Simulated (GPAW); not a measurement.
# GaS: electron bands

GaS, trigonal, space group R3̄m (No. 166); a = 3.604 Å and c = 23.968 Å. The plot shows bands taken from an LDA calculation by GPAW (a plane-wave cutoff of 450 eV). Dots are the computed points. Zero is the top of the valence band.

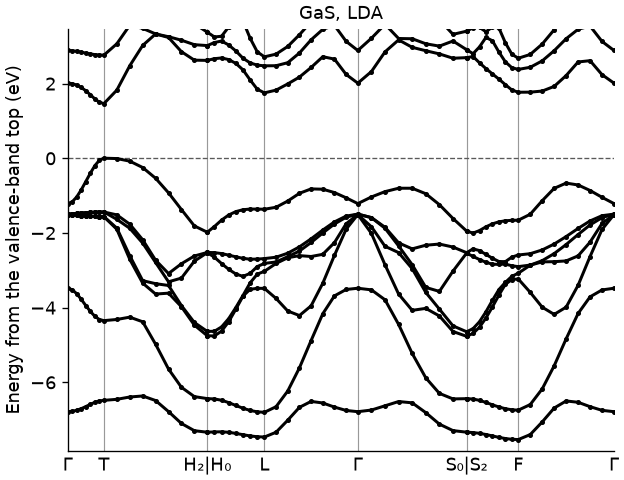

Both band edges lie at T on this path. The smallest gap on the path, 1.46 eV, is a vertical one to within 0.01 eV. The uppermost set of filled bands, seven in number, spans 7.5 eV on these lines. LDA as a rule gives too small a gap, so the measured one is probably larger. Whether GaS takes this structure at room conditions isn't tested here.

Wall times in the study that this comes from, which may hold more runs than are used here (GPAW, LDA, GaS, 4 atoms, cutoff 450 eV), all on 4 MPI ranks of Arm Neoverse V1, shared host:

| run | k-mesh | wall time |
| --- | --- | --- |
| SCF | 8×8×8 | 44 s |
| bands | – | 36 s |

Each time is that of one step. Some steps read the files of earlier runs, which need not all be listed here.
